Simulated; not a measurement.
# Geometry relaxation, with input and output: Pt$_{3}$B

- system: Pt$_{3}$B (Pm-3m, 4 atoms in the cell)
- method: DFT PBEsol, scalar-relativistic, plane waves, PAW, no spin polarisation

The structure was made by swapping elements on the sites of another compound; it need not be a known phase. It belongs to a series of runs on one base structure; here: In -> B on all its sites, cell and atoms relaxed.

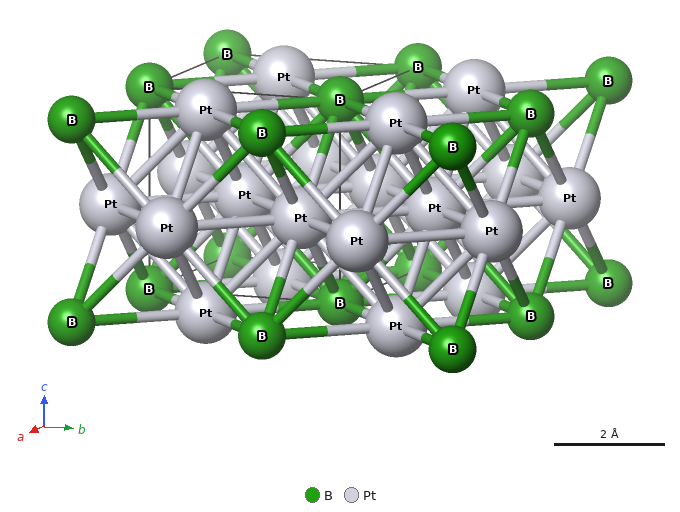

Figure 1. The starting structure (ball-and-stick view of the cell of the calculation, repeated 2 × 2 × 1, seen slightly off an axis). An atom can appear more than once, as a periodic image.

**Input**
```yaml
crystal:
  lattice:
    - [3.7719995686, 0.0, 0.0]
    - [0.0, 3.7719995686, 0.0]
    - [0.0, 0.0, 3.7719995686]
  atoms:
    - { symbol: B, position: [0.0, 0.0, 0.0] }
    - { symbol: Pt, position: [0.5, 0.5, 0.0] }
    - { symbol: Pt, position: [0.0, 0.5, 0.5] }
    - { symbol: Pt, position: [0.5, 0.0, 0.5] }
basis:
  ecutwfc: 420
kpoints:
  mp_grid: { grid: [12, 12, 12] }
hamiltonian:
  xc: pbesol
scf:
  occupations: { method: gaussian, width: 0.1 }
output:
  forces: true
  stress: true
  eigenvalues: true
relax:
  adjacent_minimum: "off"
  f_tol: 0.01
  max_steps: 60
  cell: { stress_tol: 0.1 }
```

Run on 1 thread of Arm Neoverse V1, 24 GiB of memory available, shared host.

Run as:
```bash
dft run input.yaml --threads 1 --pin off --max-ram 2560MiB --backend cpu --events-out ev --progress --plain --runs-dir out
```

**Output**
```
Engine: dft, aarch64-unknown-linux-gnu
Pseudopotentials: kind: paw
Pseudopotential: B, paw, valence charge 3, recommended cutoff 420 eV (normal), B.paw
Pseudopotential: Pt, paw, valence charge 18, recommended cutoff 420 eV (normal), Pt.paw
Functional definition: PBEsol
  exchange = pbesol_x
  correlation = pbesol_c
Crystal: 4 atoms, lattice volume = 53.668 Å³
Basis set: ecut = 420 eV, 1021 PW (Γ), exchange–correlation on 54×54×54 points (8 copies of the dense FFT grid, shifted against one another)
Bands: 35, of which v1, the nominal top of the filled ones, is band 29 counted from 1 (28 counted from 0)
Symmetry: 48 space group operations
Space group: Pm-3m (ITA 221), of the structure as read, at distance tolerance 3.8e-5 Å
k-points: 84 of 1728
Non-local potential: B, projectors of the file, l = 0: 2, l = 1: 2, l = 2: 1
Non-local potential: Pt, projectors of the file, l = 0: 3, l = 1: 2, l = 2: 2, l = 3: 1
PAW form: soft (Blöchl's): semilocal exchange-correlation on the pseudo side does not see the compensation charge
PAW frozen core: B, regenerated for the run's functional, and the local potential with it (the file was generated under x = pbe(κ = 0.804, μ = 0.2195149727645171), c = pbe(β = 0.06672455060314922))
PAW frozen core: Pt, regenerated for the run's functional, and the local potential with it (the file was generated under x = pbe(κ = 0.804, μ = 0.2195149727645171), c = pbe(β = 0.06672455060314922))
PAW one-centre angular grid: B, 110 points (default); XC on 64 Gauss nodes
PAW one-centre angular grid: Pt, 590 points (default); XC on 64 Gauss nodes
Initial density: superposition of atomic densities (neutral atoms: chi_scale 0, normalization atom), corrected by the library's trained network
Initial wavefunctions: pseudopotential atomic-orbital guess
Functional: x = pbesol(κ = 0.804, μ = 0.12345679012345678), c = pbesol(β = 0.046)
SCF iter   1: F=—  HF=-37302.440831 eV  |F-HF|=—  |Δ(HF+E_count)|=         —  Δρ=6.61e-3  dr2=3.58e-2  ethr=1.77e-3  ⟨swp⟩=5.8  Hψ=10963  notcnv=0
preconditioner: auto → Kerker (q_TF=auto, 2.756 Å⁻¹)  [metal: Δε(μ)=0.030 eV  Ē_g=8.223 eV  σ=0.100 eV  W_gap=0.17  n_scr=18 (ndim 8)  ℏωp=29.1 eV  f_vac=0.000  D(μ)=2.36/eV (n_scr^D=18)]
SCF iter   2: F=—  HF=-37302.435856 eV  |F-HF|=—  |Δ(HF+E_count)|=   4.98e-3  Δρ=4.07e-3  dr2=1.61e-2  ethr=6.27e-5  ⟨swp⟩=1.2  Hψ=3699  notcnv=0
SCF iter   3: F=—  HF=-37302.431459 eV  |F-HF|=—  |Δ(HF+E_count)|=   4.40e-3  Δρ=4.73e-4  dr2=2.04e-4  ethr=2.82e-5  ⟨swp⟩=2.0  Hψ=3762  notcnv=0
SCF iter   4: F=—  HF=-37302.431404 eV  |F-HF|=—  |Δ(HF+E_count)|=   5.53e-5  Δρ=1.24e-4  dr2=1.30e-5  ethr=3.57e-7  ⟨swp⟩=2.1  Hψ=3765  notcnv=0
SCF iter   5: F=—  HF=-37302.431411 eV  |F-HF|=—  |Δ(HF+E_count)|=   7.34e-6  Δρ=3.08e-5  dr2=5.95e-7  ethr=2.28e-8  ⟨swp⟩=2.0  Hψ=4027  notcnv=0  defer=1
SCF iter   6: F=-37302.431411 eV  HF=-37302.431411 eV  |F-HF|=2.95e-9  |Δ(HF+E_count)|=   1.74e-7  Δρ=4.95e-6  dr2=8.76e-9  ethr=1.75e-10  ⟨swp⟩=7.8  Hψ=11647  notcnv=0
SCF 1 converged in 6 iterations: F = -37302.431411 eV  dr2 = 8.76e-9
  greatest PAW one-centre occupation: 1.000 electrons in one spin orbital (limit 2), on the Pt atom at site 2 (counted from 0), in its partial waves of l = 0
relax step   1: F+E_penalty+E_count = -37302.43141085 eV  Δ(F+E_penalty+E_count) = +0.000e0 eV  max|allowed force component| = 5.281e-29 eV/Å  Δτ_max = 0.0000 Å  P = -0.143 GPa  Ω = 53.668 Å³  (6 SCF iters, dr2 threshold 1.00e-7 eV, accepted)
Crystal: 4 atoms, lattice volume = 53.600 Å³
Initial density: handed on by an earlier stage of this run
Initial wavefunctions: those handed on with the density
iter 1 solved again at ethr=2.28e-8 eV; its pass at ethr=3.10e-3 eV (dr2=1.30e-5 eV) is discarded
SCF iter   1: F=—  HF=-37302.431428 eV  |F-HF|=—  |Δ(HF+E_count)|=         —  Δρ=1.32e-4  dr2=1.48e-5  ethr=2.28e-8  ⟨swp⟩=2.0  Hψ=12506  notcnv=0
preconditioner: auto → Kerker (q_TF=auto, 2.756 Å⁻¹)  [metal: Δε(μ)=0.030 eV  Ē_g=8.185 eV  σ=0.100 eV  W_gap=0.17  n_scr=18 (ndim 8)  ℏωp=29.1 eV  f_vac=0.000  D(μ)=2.36/eV (n_scr^D=18)]
SCF iter   2: F=—  HF=-37302.431437 eV  |F-HF|=—  |Δ(HF+E_count)|=   8.51e-6  Δρ=7.82e-5  dr2=5.32e-6  ethr=2.28e-8  ⟨swp⟩=1.0  Hψ=2940  notcnv=0
SCF iter   3: F=—  HF=-37302.431436 eV  |F-HF|=—  |Δ(HF+E_count)|=   1.23e-6  Δρ=7.61e-6  dr2=5.82e-8  ethr=9.32e-9  ⟨swp⟩=1.4  Hψ=3035  notcnv=0
iter 4 did not close the SCF: its close was put off for the readings that it lacked (scf_convergence_deferred on its scf_iter line)
SCF iter   4: F=-37302.431436 eV  HF=-37302.431436 eV  |F-HF|=2.69e-9  |Δ(HF+E_count)|=   2.61e-8  Δρ=2.57e-6  dr2=4.38e-9  ethr=1.02e-10  ⟨swp⟩=2.2  Hψ=3848  notcnv=0
iter 5 did not close the SCF: its close was put off for the readings that it lacked (scf_convergence_deferred on its scf_iter line)
SCF iter   5: F=-37302.431436 eV  HF=-37302.431436 eV  |F-HF|=2.04e-10  |Δ(HF+E_count)|=  7.49e-10  Δρ=6.54e-7  dr2=2.93e-10  ethr=7.68e-12  ⟨swp⟩=2.1  Hψ=3989  notcnv=0
SCF iter   6: F=-37302.431436 eV  HF=-37302.431436 eV  |F-HF|=7.28e-12  |Δ(HF+E_count)|=  7.28e-11  Δρ=1.23e-7  dr2=1.14e-11  ethr=1.00e-12  ⟨swp⟩=1.0  Hψ=6630  notcnv=0
SCF 2 converged in 6 iterations: F = -37302.431436 eV  dr2 = 1.14e-11
  greatest PAW one-centre occupation: 1.000 electrons in one spin orbital (limit 2), on the Pt atom at site 3 (counted from 0), in its partial waves of l = 0
relax step   2: F+E_penalty+E_count = -37302.43143564 eV  Δ(F+E_penalty+E_count) = -2.479e-5 eV  max|allowed force component| = 1.093e-29 eV/Å  Δτ_max = 0.0000 Å  P = +0.207 GPa  Ω = 53.600 Å³  energy of the carried Pulay correction = +3.819e-5 eV  (6 SCF iters, dr2 threshold 5.13e-8 eV, rejected (line search))
Crystal: 4 atoms, lattice volume = 53.640 Å³
iter 1 solved again at ethr=7.91e-9 eV; its pass at ethr=3.10e-3 eV (dr2=4.51e-6 eV) is discarded
SCF iter   1: F=—  HF=-37302.431429 eV  |F-HF|=—  |Δ(HF+E_count)|=         —  Δρ=7.75e-5  dr2=5.19e-6  ethr=7.91e-9  ⟨swp⟩=2.0  Hψ=12502  notcnv=0
preconditioner: auto → Kerker (q_TF=auto, 2.756 Å⁻¹)  [metal: Δε(μ)=0.030 eV  Ē_g=8.180 eV  σ=0.100 eV  W_gap=0.17  n_scr=18 (ndim 8)  ℏωp=29.1 eV  f_vac=0.000  D(μ)=2.36/eV (n_scr^D=18)]
SCF iter   2: F=—  HF=-37302.431439 eV  |F-HF|=—  |Δ(HF+E_count)|=   9.90e-6  Δρ=4.60e-5  dr2=1.89e-6  ethr=7.91e-9  ⟨swp⟩=1.0  Hψ=2940  notcnv=0
SCF iter   3: F=—  HF=-37302.431439 eV  |F-HF|=—  |Δ(HF+E_count)|=   4.32e-7  Δρ=4.42e-6  dr2=1.90e-8  ethr=3.31e-9  ⟨swp⟩=1.5  Hψ=3057  notcnv=0
SCF iter   4: F=—  HF=-37302.431439 eV  |F-HF|=—  |Δ(HF+E_count)|=   8.83e-9  Δρ=1.56e-6  dr2=1.75e-9  ethr=3.33e-11  ⟨swp⟩=2.1  Hψ=3863  notcnv=0
iter 5 did not close the SCF: its close was put off for the readings that it lacked (scf_convergence_deferred on its scf_iter line)
SCF iter   5: F=-37302.431439 eV  HF=-37302.431439 eV  |F-HF|=9.46e-11  |Δ(HF+E_count)|=  3.27e-10  Δρ=4.20e-7  dr2=1.27e-10  ethr=3.06e-12  ⟨swp⟩=2.1  Hψ=4055  notcnv=0
SCF iter   6: F=-37302.431439 eV  HF=-37302.431439 eV  |F-HF|=1.46e-11  |Δ(HF+E_count)|=  2.91e-11  Δρ=7.41e-8  dr2=4.41e-12  ethr=1.00e-12  ⟨swp⟩=2.9  Hψ=9117  notcnv=0
SCF 3 converged in 6 iterations: F = -37302.431439 eV  dr2 = 4.41e-12
relax step   3: F+E_penalty+E_count = -37302.43143892 eV  Δ(F+E_penalty+E_count) = -2.807e-5 eV  max|allowed force component| = 1.893e-29 eV/Å  Δτ_max = 0.0000 Å  P = -0.000 GPa  Ω = 53.640 Å³  energy of the carried Pulay correction = +1.562e-5 eV  (6 SCF iters, accepted)
Initial wavefunctions: pseudopotential atomic-orbital guess (no wavefunctions were taken with the density)
iter 1 solved again at ethr=2.36e-8 eV; its pass at ethr=3.10e-3 eV (dr2=1.34e-5 eV) is discarded
SCF iter   1: F=—  HF=-37302.431411 eV  |F-HF|=—  |Δ(HF+E_count)|=         —  Δρ=1.68e-6  dr2=2.96e-10  ethr=2.36e-8  ⟨swp⟩=3.2  Hψ=17645  notcnv=0
eigensolver tolerance schedule: the retry pair's looser diagonalisation over-reported the residual by 45446.47 of it (diagonalisation noise at 0.53 of the residual, at the tolerance the schedule requests for it); recorded, not acted on — ethr = c·dr2/N_el stays at c = 1.0e-1
SCF iter   2: F=—  HF=-37302.431421 eV  |F-HF|=—  |Δ(HF+E_count)|=   1.08e-5  Δρ=8.96e-7  dr2=1.01e-10  ethr=1.00e-12  ⟨swp⟩=3.0  Hψ=6667  notcnv=0
iter 3 did not close the SCF: its close was put off for the readings that it lacked (scf_convergence_deferred on its scf_iter line)
SCF iter   3: F=-37302.431421 eV  HF=-37302.431421 eV  |F-HF|=2.18e-11  |Δ(HF+E_count)|=  3.64e-11  Δρ=3.52e-7  dr2=1.32e-11  ethr=1.00e-12  ⟨swp⟩=1.0  Hψ=2940  notcnv=0
iter 4 did not close the SCF: its close was put off for the readings that it lacked (scf_convergence_deferred on its scf_iter line)
SCF iter   4: F=-37302.431421 eV  HF=-37302.431421 eV  |F-HF|=2.18e-11  |Δ(HF+E_count)|=  1.46e-11  Δρ=3.14e-8  dr2=2.70e-13  ethr=1.00e-12  ⟨swp⟩=1.0  Hψ=2940  notcnv=0
iter 5 did not close the SCF: its close was put off for the readings that it lacked (scf_convergence_deferred on its scf_iter line)
SCF iter   5: F=-37302.431421 eV  HF=-37302.431421 eV  |F-HF|=1.46e-11  |Δ(HF+E_count)|=  7.28e-12  Δρ=6.69e-9  dr2=2.78e-14  ethr=1.00e-12  ⟨swp⟩=1.0  Hψ=2940  notcnv=0
iter 6 did not close the SCF: its close was put off for the readings that it lacked (scf_convergence_deferred on its scf_iter line)
SCF iter   6: F=-37302.431421 eV  HF=-37302.431421 eV  |F-HF|=1.46e-11  |Δ(HF+E_count)|=  1.46e-11  Δρ=1.53e-9  dr2=1.46e-15  ethr=1.00e-12  ⟨swp⟩=1.0  Hψ=2940  notcnv=0
SCF iter   7: F=-37302.431421 eV  HF=-37302.431421 eV  |F-HF|=7.28e-12  |Δ(HF+E_count)|=  2.18e-11  Δρ=5.53e-10  dr2=1.22e-16  ethr=1.00e-12  ⟨swp⟩=1.0  Hψ=6216  notcnv=0
SCF 4 converged in 7 iterations: F = -37302.431421 eV  dr2 = 1.22e-16
relax step   4: F+E_penalty+E_count = -37302.43142148 eV  Δ(F+E_penalty+E_count) = +1.744e-5 eV  max|allowed force component| = 2.998e-29 eV/Å  Δτ_max = 0.0000 Å  P = -0.000 GPa  Ω = 53.640 Å³  stress off target by 5.43e-6 GPa  SCF on the basis re-selected at this cell (its energy is not comparable with the rows above)  (7 SCF iters)
```

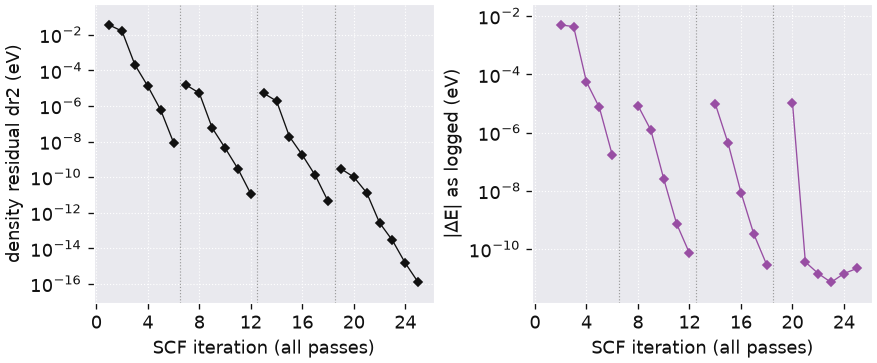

Figure 2. Convergence of the self-consistent field: density residual dr2 and size of the energy change against the SCF iteration. The dotted lines part the SCF passes of the relaxation: geometry steps, rejected trials and re-solves on a re-selected basis. The passes take 6, 6, 6 and 7 iterations.

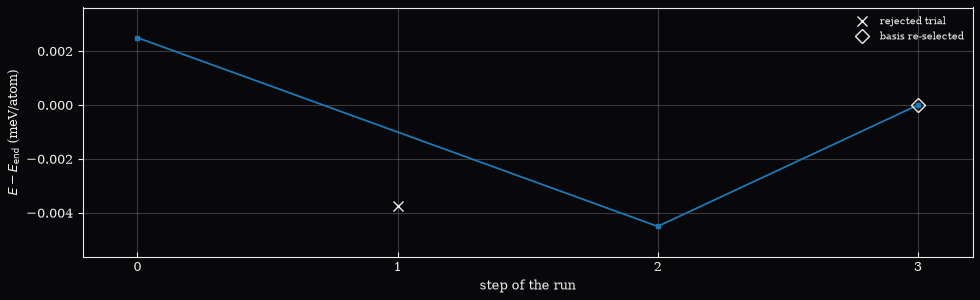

Figure 3. Progress of the relaxation, step by step (the first geometry is step 0 here and step 1 in the log). Over 2 geometry steps the energy falls by next to nothing (0.0 meV per atom). All forces vanish by symmetry, so only the cell relaxes. Pressure: −0.14 GPa at the start and 0.00 GPa at the end. The line search rejected the trial step at point 1 (counted from 0) and went back. The atoms keep their places (all moves are under 0.005 Å). The cell stays as it was. The space group stays Pm-3m (No. 221). A last SCF at the same geometry on a re-selected plane-wave basis shifts the energy by +0.0 meV per atom.

```
basis re-selected at this cell: Δ(F+E_penalty+E_count) = +1.744e-5 eV, ΔP = +0.000 GPa vs the last step (what re-selecting the basis moved, of the pressure what is left beyond the Pulay correction that the steps carried, after the strain that the cell walked since its last selection, with what the two solves' SCF thresholds leave and, on support functions, any second-order correction that the steps lacked; it is no measure of the basis error at this ecutwfc). This SCF's stress stands 5.43e-6 GPa from its target on what of the cell is left free (relax.cell.stress_tol is 1.00e-1 GPa) and its largest allowed force component is 3.00e-29 eV/Å (relax.f_tol is 1.00e-2 eV/Å): within both
SCF converged after 7 iterations
Free energy (F): -37302.431421 eV
Harris-Foulkes:  -37302.431421 eV  (|F-HF|=7.28e-12)
Internal energy: -37302.419615 eV  (E = F + TS)
E sigma→0 (E₀):  -37302.425518 eV
Entropy (-TS):   -0.011806 eV (-2.952 meV/atom)
Fermi energy:    21.346856 eV
--- Per-component energies (eV) ---
  E_band       = -471.894933
  E_kinetic    = 1956.064431
  E_local      = -5186.445456  (includes V_loc(G=0)·N_el)
  E_nonlocal   = 620.415138
  E_hartree    = 1979.232032
  E_xc         = -812.265127
  E_vxc        = -944.485008  (∫ρ·V_xc dr)
  E_paw        = -28024.368992  (= ΣΔE_a)
  E_vpaw       = -875.908652  (= ΣTr[D̂ρ^β])
  E_aug_tail   = 0.000551  (compensation charges beyond the density's cutoff)
  E_ewald      = -7835.927846
  E_core_change = 0.875654  (= ΣΔE_core)
  E_smearing   = -0.011806  (= −TS)
  E_closure    = 0.000000  (closes the sum)
  Σ components = -37302.431421   (vs F -37302.431421, Δ=0.00e0)
--- Forces (eV/Å), atoms counted from 1 ---
  atom   1  B     -0.00000000    -0.00000000     0.00000000
  atom   2  Pt     0.00000000    -0.00000000     0.00000000
  atom   3  Pt    -0.00000000    -0.00000000    -0.00000000
  atom   4  Pt    -0.00000000    -0.00000000    -0.00000000
  max |Σ_I F_I| component: 8.89e-29 eV/Å
--- Stress (GPa, compression-positive) ---
       -0.000005       0.000000       0.000000
        0.000000      -0.000005       0.000000
        0.000000       0.000000      -0.000005
  P = ⅓ Tr σ = -0.0000 GPa (-0.000 kbar)
--- Band table (eV; the first three rows and the last of 84) ---
  k-point 0: bands = ["-77.5399", "-77.4811", "-77.4811", "-31.9850", "-31.9850", "-31.9850", "-31.6303", "-31.6303", "-31.6303", "-31.4941", "-31.4941", "-31.4941", "9.6972", "12.7649", "14.6654", "14.6654", "14.6654", "15.0145", "15.0145", "18.8620", "18.8620", "18.8620", "20.0850", "20.0850", "20.0850", "20.4012", "20.4012", "21.6294", "22.1307", "22.1307", "22.1307", "23.4809", "28.3850", "28.3850", "28.3850"]
  k-point 1: bands = ["-77.5390", "-77.4820", "-77.4811", "-31.9805", "-31.9805", "-31.9774", "-31.6316", "-31.6316", "-31.6307", "-31.5029", "-31.4974", "-31.4974", "9.7869", "12.8314", "14.6900", "14.7144", "14.7144", "14.9841", "15.0993", "18.6263", "18.6263", "18.8150", "19.7429", "20.2687", "20.2687", "20.3707", "20.4039", "21.5319", "22.0831", "22.0831", "22.1310", "23.6986", "27.6553", "28.5353", "28.5353"]
  k-point 2: bands = ["-77.5364", "-77.4846", "-77.4811", "-31.9677", "-31.9677", "-31.9550", "-31.6358", "-31.6358", "-31.6317", "-31.5285", "-31.5066", "-31.5066", "10.0519", "13.0202", "14.7600", "14.8570", "14.8570", "14.8749", "15.3475", "18.2038", "18.2038", "18.6848", "19.1102", "20.1116", "20.3486", "20.3486", "20.4062", "21.2505", "22.1317", "22.2015", "22.2015", "24.0303", "26.8187", "28.8471", "28.8471"]
  k-point 83: bands = ["-77.5005", "-77.5005", "-77.5005", "-32.1960", "-31.8788", "-31.8788", "-31.8788", "-31.5715", "-31.5715", "-31.4637", "-31.4637", "-31.4637", "12.0386", "13.9850", "13.9850", "13.9850", "16.9541", "16.9541", "16.9541", "18.2442", "18.2442", "18.2442", "18.6631", "18.6631", "18.6631", "19.6562", "19.6562", "20.6302", "21.6128", "21.6128", "21.6128", "21.9715", "26.8229", "26.8229", "26.8229"]
--- Relaxed structure (3 steps of the walk, 2 accepted, 1 SCFs on fresh bases) ---
  F+E_penalty+E_count = -37302.43142148 eV   max|allowed force component| = 2.998e-29 eV/Å   (the final SCF, on the basis selected at the relaxed cell)
  cell:  # Å, volume = 53.6402 Å³
    - [3.7713486092110475, -6.419766481290786e-35, 0.0]
    - [-6.419766481290786e-35, 3.7713486092110475, 0.0]
    - [0.0, 0.0, 3.7713486092110475]
  atoms:
    - { symbol: B, position: [-2.181596024469241e-46, 1.7535001305323724e-47, 1.693034608789877e-47] }
    - { symbol: Pt, position: [0.49999999999999994, 0.49999999999999994, -1.209310434849912e-47] }
    - { symbol: Pt, position: [3.531256734973809e-47, 0.49999999999999994, 0.49999999999999994] }
    - { symbol: Pt, position: [0.49999999999999994, -9.06869066134282e-48, 0.49999999999999994] }
```

**Trajectory as extended XYZ (Å, eV, eV/Å), 4 frames, from step=1 to step=4**
```
4
Lattice="3.7720 0.0000 0.0000 0.0000 3.7720 0.0000 0.0000 0.0000 3.7720" Properties=species:S:1:pos:R:3:forces:R:3 step=1 energy=-37302.43141 pressure_GPa=-0.14
B     0.0000    0.0000    0.0000    0.0000   0.0000   0.0000
Pt    1.8860    1.8860    0.0000    0.0000   0.0000   0.0000
Pt    0.0000    1.8860    1.8860    0.0000   0.0000   0.0000
Pt    1.8860    0.0000    1.8860    0.0000   0.0000   0.0000
4
Lattice="3.7704 0.0000 0.0000 0.0000 3.7704 0.0000 0.0000 0.0000 3.7704" Properties=species:S:1:pos:R:3:forces:R:3 step=2 energy=-37302.43144 pressure_GPa=0.21 accepted=F
B     0.0000    0.0000    0.0000    0.0000   0.0000   0.0000
Pt    1.8852    1.8852    0.0000    0.0000   0.0000   0.0000
Pt    0.0000    1.8852    1.8852    0.0000   0.0000   0.0000
Pt    1.8852    0.0000    1.8852    0.0000   0.0000   0.0000
4
Lattice="3.7713 0.0000 0.0000 0.0000 3.7713 0.0000 0.0000 0.0000 3.7713" Properties=species:S:1:pos:R:3:forces:R:3 step=3 energy=-37302.43144 pressure_GPa=-0.00
B     0.0000    0.0000    0.0000    0.0000   0.0000   0.0000
Pt    1.8857    1.8857    0.0000    0.0000   0.0000   0.0000
Pt    0.0000    1.8857    1.8857    0.0000   0.0000   0.0000
Pt    1.8857    0.0000    1.8857    0.0000   0.0000   0.0000
4
Lattice="3.7713 0.0000 0.0000 0.0000 3.7713 0.0000 0.0000 0.0000 3.7713" Properties=species:S:1:pos:R:3:forces:R:3 step=4 energy=-37302.43142 pressure_GPa=-0.00
B     0.0000    0.0000    0.0000    0.0000   0.0000   0.0000
Pt    1.8857    1.8857    0.0000    0.0000   0.0000   0.0000
Pt    0.0000    1.8857    1.8857    0.0000   0.0000   0.0000
Pt    1.8857    0.0000    1.8857    0.0000   0.0000   0.0000
```

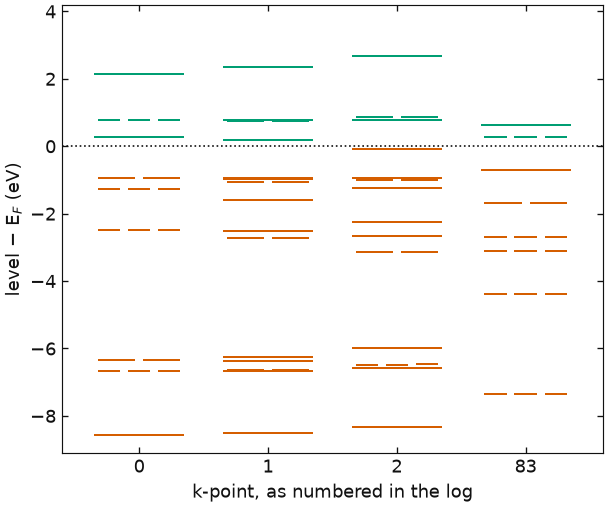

Figure 4. Kohn–Sham levels near the Fermi level (dotted) at the few k-points that the log prints; levels within 0.02 eV of each other stand side by side. The system is metallic on the full mesh.

**Key numbers**

| quantity | value |
| --- | --- |
| outcome | converged |
| space group (tolerance 0.01 Å) | Pm-3m (221) |
| electrons treated | 57 |
| free energy | −37302.4314 eV |
| Fermi energy | 21.347 eV |
| gap on the k-point mesh | none (metallic) |
| pressure | 0.00 GPa |
| final volume | 53.64 Å³ |
| largest force (length of the vector) at the end | under 0.001 eV/Å |
| final cell | a = 3.771 Å, b = 3.771 Å, c = 3.771 Å, α = 90.00°, β = 90.00°, γ = 90.00° |
| wall time | 36 s |
| peak memory | 0.4 GiB |

**Remarks**

Spin–orbit coupling is left out, which matters for Pt.
